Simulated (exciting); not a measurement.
Consider ScCuO2, space group P6_3/mmc.

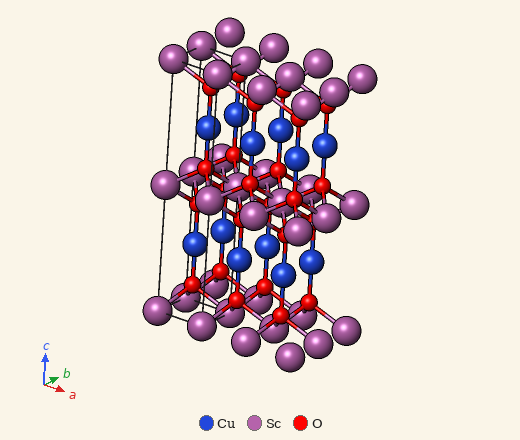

The structure (copper blue, scandium purple, oxygen red). Bonds to atoms that aren't drawn are left out. 3×2×1 cells are drawn. Some periodic images of atoms are drawn too.

```cif
data_structure
_symmetry_space_group_name_H-M 'P 1'
_symmetry_Int_Tables_number 1
_cell_length_a 3.2146
_cell_length_b 3.2146
_cell_length_c 11.3857
_cell_angle_alpha 90.000
_cell_angle_beta 90.000
_cell_angle_gamma 120.000
_cell_volume 101.89
loop_
_atom_site_label
_atom_site_type_symbol
_atom_site_fract_x
_atom_site_fract_y
_atom_site_fract_z
_atom_site_occupancy
Cu1 Cu 0.66667 0.33333 0.75000 1
Cu2 Cu 0.33333 0.66667 0.25000 1
Sc3 Sc 0.00000 0.00000 0.00000 1
Sc4 Sc 0.00000 0.00000 0.50000 1
O5 O 0.66667 0.33333 0.91072 1
O6 O 0.33333 0.66667 0.41072 1
O7 O 0.66667 0.33333 0.58928 1
O8 O 0.33333 0.66667 0.08928 1
```

Absorber: atom 5, with 1 Cu at 1.83 Å and 3 Sc at 2.12 Å (distorted tetrahedral, site symmetry 3m). Method: exciting, all-electron LAPW+lo, LDA, exchange and screened direct term (singlet BSE), 5×5×1 shifted k points, 45 conduction bands, |G+q| up to 3 bohr⁻¹, full RPA screening with nempty = 75, Lorentzian half width 0.45 eV.

**Question.** Predict the O K near-edge structure at this level.

Bound core exciton? Yes on this mesh: the first bright state (over 5 % of the brightest) lies at -0.63 eV from the Kohn–Sham onset and at -0.90 eV from the lowest bare transition of its own mesh. Maxima (height): -0.4 eV (1.00), 2.4 eV (0.70), 7.2 eV (0.37), 10.4 eV (0.29), 11.5 eV (0.26) and 15.2 eV (0.26).

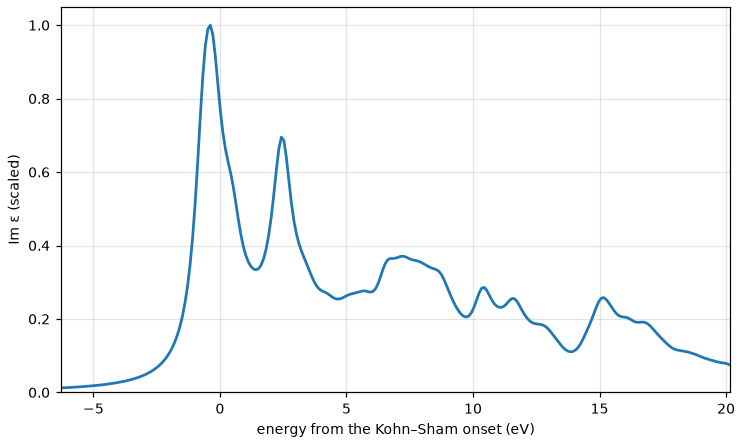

Energy from the Kohn–Sham onset, core level to the lowest empty state found on the meshes used; Im ε in relative units.

A mesh of 25 points doesn't converge binding energies, and fine structure above the first lines is partly noise of the mesh. The kernel cutoff is low for a compact core orbital, so the effect of exchange is a lower bound. The zero comes from the unshifted 6×6×1 ground-state mesh; it is exact only where the band minimum lies on that mesh. The Kohn–Sham onset, 504 eV, is no photon energy: the scale needs a rigid shift. Bands and screening come from semilocal DFT, whose small gap overscreens. Vibrations and energy-dependent lifetimes are left out. The structure is a published determination, not relaxed.

Measured cost of this study's runs, whether or not they are used above (exciting, LDA, LAPW, ScCuO2, 8 atoms), all on 2 MPI ranks of Arm Neoverse V1, shared host:

| run | k-mesh | empty bands | runs | wall time |
| --- | --- | --- | --- | --- |
| SCF | 6×6×1 | – | 2 | 4.3 min each |
| core-level BSE | 5×5×1 | 45 | 1 | 26 min |

Each time is that of one step. Some steps read the files of earlier runs, which need not all be listed here.

[Banner, clock and machine lines of the logs are left out without a mark of their own.]

[Logs are printed without paths, hosts, clocks, repeated set-up lines and the standing remarks that a program may print on its own settings, such as how far it seeks lower states.]

[Hosts, paths, dates, database ids (printed as entryN), source tags and the programs' standing remarks are cut or masked in the printed files.]
